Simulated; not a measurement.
## Li$_{2}$Nb$_{2}$O$_{7}$ (charge −2): single-point calculation

Li$_{2}$Nb$_{2}$O$_{7}$ (defect cell, 11 atoms in the cell, total charge −2), computed with DFT LDA, scalar-relativistic, plane waves, PAW, PAW set soft_1, no spin polarisation.

The structure derives from an entry of the Crystallography Open Database. Figures and captions count atoms from 1; the log counts them from 0 in places.

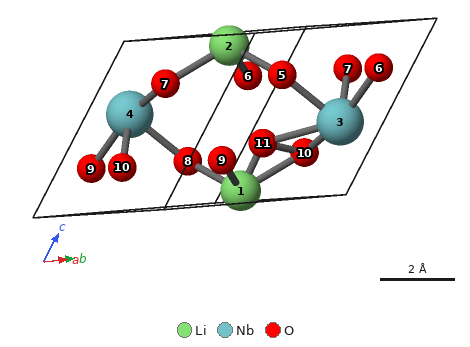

Fig. 1: The input geometry (ball-and-stick view of the reduced cell, seen at an oblique angle; atoms are numbered from 1 in the order of the input).

The input
```yaml
crystal:
  lattice:
    - [2.5726161395, 1.4853006207, 4.6202390281]
    - [-2.5726161395, 1.4853006207, 4.6202390281]
    - [0.0, -2.9706012413, 4.6202390281]
  atoms:
    - { symbol: Li, position: [0.3566558827, 0.3566558827, 0.3566558827] }
    - { symbol: Li, position: [0.6433441173, 0.6433441173, 0.6433441173] }
    - { symbol: Nb, position: [0.1440506239, 0.1440506239, 0.1440506239] }
    - { symbol: Nb, position: [0.8559493761, 0.8559493761, 0.8559493761] }
    - { symbol: O, position: [0.560264296, 0.9564713529, 0.219967447] }
    - { symbol: O, position: [0.219967447, 0.560264296, 0.9564713529] }
    - { symbol: O, position: [0.9564713529, 0.219967447, 0.560264296] }
    - { symbol: O, position: [0.439735704, 0.0435286471, 0.780032553] }
    - { symbol: O, position: [0.780032553, 0.439735704, 0.0435286471] }
    - { symbol: O, position: [0.0435286471, 0.780032553, 0.439735704] }
    - { symbol: O, position: [-0.6182891091, 1.6182147969, 0.3407461437] }
total_charge: -2
basis:
  ecutwfc: 420
kpoints:
  mp_grid: { grid: [6, 6, 6] }
hamiltonian:
  xc: lda
  pseudopotentials: { kind: paw, paw: { folder: soft_1 } }
scf:
  occupations: { method: gaussian, width: 0.05 }
output:
  forces: true
  stress: true
  eigenvalues: true
  write_density: true
  write_potential: true
  elf: true
  volumetric_format: npy
```

Run on 4 threads of Arm Neoverse V2, 24 GiB of memory available, shared host.

Command:
```bash
dft run input.yaml --threads 4 --pin off --max-ram 8192MiB --backend cpu --events-out ev --progress --plain --runs-dir out
```

Output
```
Warning: [file] the record states the generating functional pbe (its physics header spells it `PBE`), which answers neither for hamiltonian.xc's functional nor for the lda family's — results may be inconsistent (PPs are generated against a specific XC)
Warning: [file] the record states the generating functional pbe (its physics header spells it `PBE`), which answers neither for hamiltonian.xc's functional nor for the lda family's — results may be inconsistent (PPs are generated against a specific XC)
Warning: [file] the record states the generating functional pbe (its physics header spells it `PBE`), which answers neither for hamiltonian.xc's functional nor for the lda family's — results may be inconsistent (PPs are generated against a specific XC)
Engine: dft, aarch64-unknown-linux-gnu
Pseudopotentials: kind: paw
Pseudopotential: Li, paw, valence charge 3, recommended cutoff 420 eV (normal), [file]
Pseudopotential: Nb, paw, valence charge 13, recommended cutoff 420 eV (normal), [file]
Pseudopotential: O, paw, valence charge 6, recommended cutoff 420 eV (normal), [file]
Functional definition: SPW92
  exchange = slater_x
  correlation = pw_c
Crystal: 11 atoms, lattice volume = 105.927 Å³
Basis set: ecut = 420 eV, 2079 PW (Γ)
Bands: 49, of which v1, the nominal top of the filled ones, is band 38 counted from 1 (37 counted from 0)
Symmetry: 1 space group operations
Space group: P1 (ITA 1), of the structure as read, at distance tolerance 4.7e-5 Å
k-points: 112 of 216 (time reversal used)
Non-local potential: Li, projectors of the file, l = 0: 3, l = 1: 2, l = 2: 1
Non-local potential: Nb, projectors of the file, l = 0: 3, l = 1: 2, l = 2: 2, l = 3: 1
Non-local potential: O, projectors of the file, l = 0: 2, l = 1: 2, l = 2: 1
PAW form: soft (Blöchl's): semilocal exchange-correlation on the pseudo side does not see the compensation charge
PAW frozen core: Nb, regenerated for the run's functional, and the local potential with it (the file was generated under x = pbe(κ = 0.804, μ = 0.2195149727645171), c = pbe(β = 0.06672455060314922))
PAW frozen core: O, regenerated for the run's functional, and the local potential with it (the file was generated under x = pbe(κ = 0.804, μ = 0.2195149727645171), c = pbe(β = 0.06672455060314922))
PAW one-centre angular grid: Li, 110 points (default); XC on 64 Gauss nodes
PAW one-centre angular grid: Nb, 590 points (default); XC on 64 Gauss nodes
PAW one-centre angular grid: O, 110 points (default); XC on 64 Gauss nodes
Initial density: superposition of atomic densities (chi_scale 0.1, normalization cell, long waves kept (reshape's long-wave potential 0.03 eV rms))
Initial wavefunctions: pseudopotential atomic-orbital guess
Functional: x = slater, c = lda
SCF iter   1: F=—  HF=-13157.762672 eV  |F-HF|=—  |Δ(HF+E_count)|=         —  Δρ=8.67e-2  dr2=7.56e0  ethr=3.10e-3  ⟨swp⟩=6.0  Hψ=22902  notcnv=0  defer=8
preconditioner: auto → Kerker (q_TF=auto, 2.581 Å⁻¹)  [metal: Δε(μ)=0.002 eV  Ē_g=13.019 eV  σ=0.050 eV  W_gap=0.03  n_scr=26 (ndim 8)  ℏωp=27.0 eV  f_vac=0.000  D(μ)=5.72/eV (n_scr^D=58)]
SCF iter   2: F=—  HF=-13156.696608 eV  |F-HF|=—  |Δ(HF+E_count)|=    1.07e0  Δρ=4.62e-2  dr2=2.62e0  ethr=3.10e-3  ⟨swp⟩=2.1  Hψ=10137  notcnv=0  defer=622
SCF iter   3: F=—  HF=-13156.084750 eV  |F-HF|=—  |Δ(HF+E_count)|=   6.12e-1  Δρ=9.29e-3  dr2=1.70e-1  ethr=3.10e-3  ⟨swp⟩=2.5  Hψ=8668  notcnv=0  defer=622
SCF iter   4: F=—  HF=-13156.034029 eV  |F-HF|=—  |Δ(HF+E_count)|=   5.07e-2  Δρ=2.95e-3  dr2=2.53e-2  ethr=2.24e-4  ⟨swp⟩=3.8  Hψ=7316  notcnv=0  defer=556
SCF iter   5: F=—  HF=-13156.026610 eV  |F-HF|=—  |Δ(HF+E_count)|=   7.42e-3  Δρ=1.18e-3  dr2=2.44e-3  ethr=3.33e-5  ⟨swp⟩=2.0  Hψ=7131  notcnv=0  defer=556
SCF iter   6: F=—  HF=-13156.025938 eV  |F-HF|=—  |Δ(HF+E_count)|=   6.73e-4  Δρ=3.42e-4  dr2=1.64e-4  ethr=3.20e-6  ⟨swp⟩=2.0  Hψ=7271  notcnv=0  defer=556
SCF iter   7: F=—  HF=-13156.025903 eV  |F-HF|=—  |Δ(HF+E_count)|=   3.48e-5  Δρ=1.03e-4  dr2=1.62e-5  ethr=2.16e-7  ⟨swp⟩=2.4  Hψ=7758  notcnv=0  defer=556
SCF iter   8: F=—  HF=-13156.025903 eV  |F-HF|=—  |Δ(HF+E_count)|=   3.15e-7  Δρ=3.36e-5  dr2=1.65e-6  ethr=2.14e-8  ⟨swp⟩=2.5  Hψ=8486  notcnv=0  defer=556
SCF iter   9: F=—  HF=-13156.025903 eV  |F-HF|=—  |Δ(HF+E_count)|=   4.14e-7  Δρ=1.03e-5  dr2=1.95e-7  ethr=2.17e-9  ⟨swp⟩=2.0  Hψ=7123  notcnv=0  defer=556
SCF iter  10: F=-13156.025903 eV  HF=-13156.025903 eV  |F-HF|=1.40e-8  |Δ(HF+E_count)|=   4.42e-8  Δρ=3.39e-6  dr2=2.35e-8  ethr=1.32e-10  ⟨swp⟩=15.3  Hψ=36411  notcnv=0
SCF 1 converged in 10 iterations: F = -13156.025903 eV  dr2 = 2.35e-8
  greatest PAW one-centre occupation: 1.001 electrons in one spin orbital (limit 2), on the Li atom at site 0 (counted from 0), in its partial waves of l = 0
```

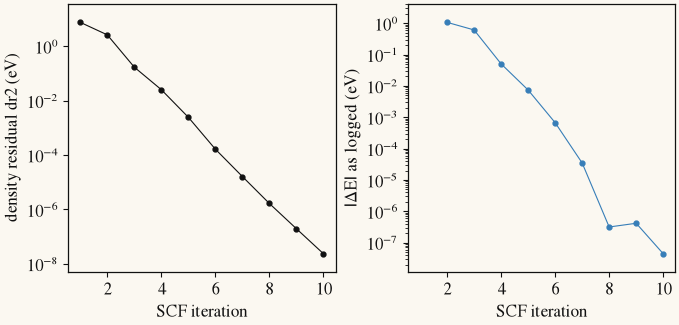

Fig. 2: Convergence of the self-consistent field: density residual dr2 and size of the energy change against the SCF iteration. The residual falls at every step.

```
SCF converged after 10 iterations
Free energy (F): -13156.025903 eV
Harris-Foulkes:  -13156.025903 eV  (|F-HF|=1.40e-8)
Internal energy: -13156.020352 eV  (E = F + TS)
E sigma→0 (E₀):  -13156.023127 eV
Entropy (-TS):   -0.005551 eV (-0.505 meV/atom)
Fermi energy:    12.276829 eV
--- Per-component energies (eV) ---
  E_band       = -440.579706
  E_kinetic    = 2020.182850
  E_local      = -4634.918581  (includes V_loc(G=0)·N_el)
  E_nonlocal   = 547.382438
  E_hartree    = 1655.922681
  E_xc         = -866.805052
  E_vxc        = -1092.431567  (∫ρ·V_xc dr)
  E_paw        = -7058.562060  (= ΣΔE_a)
  E_vpaw       = -592.648391  (= ΣTr[D̂ρ^β])
  E_aug_tail   = 0.006281  (compensation charges beyond the density's cutoff)
  E_ewald      = -4820.758747
  E_core_change = 1.529838  (= ΣΔE_core)
  E_smearing   = -0.005551  (= −TS)
  E_closure    = -0.000000  (closes the sum)
  E_deformation_potential = -36.970342  (in the stress; not in F)
  Σ components = -13156.025903   (vs F -13156.025903, Δ=0.00e0)
--- Forces (eV/Å), atoms counted from 1 ---
  atom   1  Li     2.58556858    -1.58088442    -4.51264800
  atom   2  Li    -0.13039196    -0.15228713    -0.11501578
  atom   3  Nb     0.49193535     1.33490496     2.43804500
  atom   4  Nb    -1.13500324    -0.11086750    -0.58800065
  atom   5  O     -0.60997752     0.13984342     3.29807874
  atom   6  O      1.58356807     0.26769674     0.86102623
  atom   7  O     -1.38398139     0.75877761     1.33943052
  atom   8  O      0.61992439     1.82069483    -1.46919932
  atom   9  O      1.29095753     1.51345529    -1.01779713
  atom  10  O     -2.19009463    -4.96168516    -2.95478743
  atom  11  O     -1.12247553     0.97036919     2.72081121
  max |Σ_I F_I| component: 5.66e-5 eV/Å
--- Stress (GPa, compression-positive) ---
       14.459528       5.984153      -7.074296
        5.984152      14.915305       8.729639
       -7.074298       8.729639       9.193862
  P = ⅓ Tr σ = 12.8562 GPa (128.562 kbar)
--- Band table (eV; the first three rows and the last of 112) ---
  k-point 0: bands = ["-44.9073", "-44.7844", "-34.5997", "-33.5665", "-21.9023", "-21.7455", "-21.3281", "-21.1832", "-21.1397", "-20.9911", "-12.6715", "-8.7902", "-8.0611", "-7.6074", "-7.4253", "-7.2149", "-5.6542", "1.7689", "2.3421", "2.7706", "3.9236", "4.1389", "4.3936", "4.5544", "4.5823", "5.2968", "5.3448", "5.9033", "6.1058", "6.5404", "6.9127", "6.9824", "7.2401", "7.3397", "7.5657", "8.8520", "9.0895", "12.2111", "12.6044", "12.9967", "13.1325", "13.1640", "13.4818", "14.7660", "15.2643", "16.5640", "16.8235", "17.0048", "17.3487"]
  k-point 1: bands = ["-44.9013", "-44.7904", "-34.5997", "-33.5665", "-21.9041", "-21.7443", "-21.3259", "-21.1748", "-21.1597", "-20.9846", "-12.6421", "-8.7643", "-8.1245", "-7.6440", "-7.4339", "-7.1858", "-5.6083", "1.6825", "2.3964", "2.7674", "3.8282", "4.0596", "4.2766", "4.5908", "4.9828", "5.1484", "5.5600", "5.7110", "6.1497", "6.5881", "6.7641", "6.9584", "7.2645", "7.3419", "7.6106", "8.7480", "9.0686", "12.1425", "12.5360", "12.8348", "13.1548", "13.2929", "13.6287", "14.7131", "15.6087", "16.4699", "16.7570", "17.0250", "17.3395"]
  k-point 2: bands = ["-44.8869", "-44.8051", "-34.5997", "-33.5665", "-21.9165", "-21.7204", "-21.3665", "-21.1583", "-21.1497", "-20.9885", "-12.5837", "-8.7076", "-8.2160", "-7.7452", "-7.4753", "-7.1075", "-5.5265", "1.5757", "2.4483", "2.7811", "3.6342", "3.8732", "4.2829", "4.7771", "5.1611", "5.2897", "5.4743", "5.7780", "6.2907", "6.4327", "6.7523", "7.0064", "7.2400", "7.3212", "7.4736", "8.5558", "9.0678", "12.1314", "12.3131", "12.6000", "13.1358", "13.5142", "13.8565", "14.6957", "15.8175", "16.6780", "16.8851", "17.1370", "17.3471"]
  k-point 111: bands = ["-44.9066", "-44.7850", "-34.5997", "-33.5666", "-21.9060", "-21.7489", "-21.3355", "-21.1915", "-21.1393", "-20.9753", "-12.6481", "-8.6240", "-8.0824", "-7.6636", "-7.5296", "-7.2340", "-5.6265", "1.8225", "2.6361", "2.9393", "3.9614", "4.0929", "4.1521", "4.6150", "4.8526", "5.1340", "5.1945", "5.4957", "5.7419", "6.2945", "6.7476", "7.0058", "7.1559", "7.2769", "7.6140", "8.8445", "9.3683", "12.1295", "12.7465", "13.0444", "13.1643", "13.3908", "13.5454", "14.7357", "16.5936", "16.6807", "16.8521", "16.9924", "17.1337"]
```

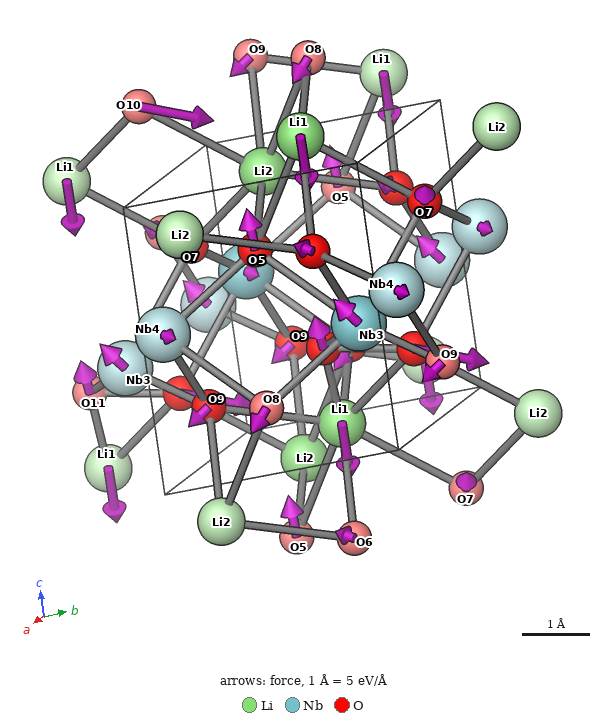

Fig. 3: Forces on the atoms as pink arrows (ball-and-stick view of the reduced cell, seen slightly off an axis; neighbours outside the cell are drawn fainter; atoms are numbered from 1 in the order of the input); the smallest are left out. The largest act on O10 (6.18 eV/Å); Li1 (5.44 eV/Å); O5 (3.36 eV/Å); O11 (3.10 eV/Å), among others. The geometry is not a stationary point of this energy.

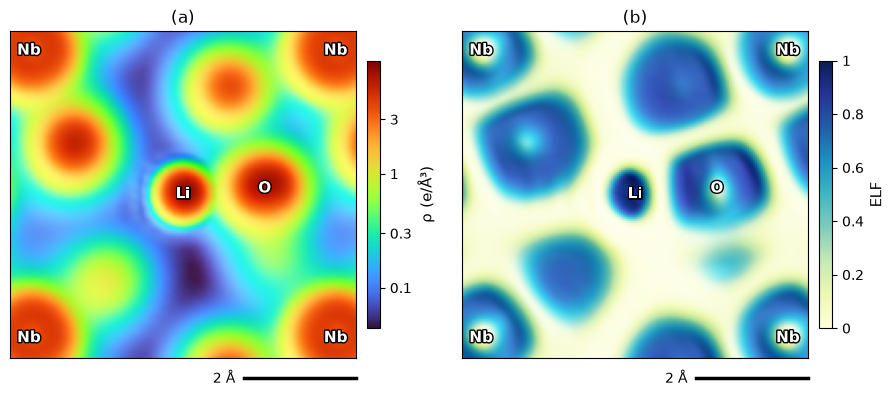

Fig. 4: (a) valence charge density (pseudo); (b) electron localisation function on the (101) plane of the calculation cell. Li–O (1.47 Å): ρ at the midpoint is about 1.2 e/Å³; the ELF is about 0.75 at the midpoint. Away from the nuclei the density in this plane falls to 0.04 e/Å³ at its lowest. The strong features right at Li and Nb lie inside the PAW spheres (semicore, d or f shells) and say nothing about bonding. In a PAW calculation such maps are meaningful between the atoms, not at the nuclei.

Results in brief

| quantity | value |
| --- | --- |
| outcome | converged |
| electrons treated | 76 |
| free energy | −13156.0259 eV |
| Fermi energy | 12.277 eV |
| gap on the k-point mesh | none (metallic) |
| pressure | 12.86 GPa |
| largest force (length of the vector) | 6.176 eV/Å |
| wall time | 22 s (CPU time 88 s) |
| peak memory | 0.68 GiB |

Warnings of the run: the PAW datasets were made with another functional.
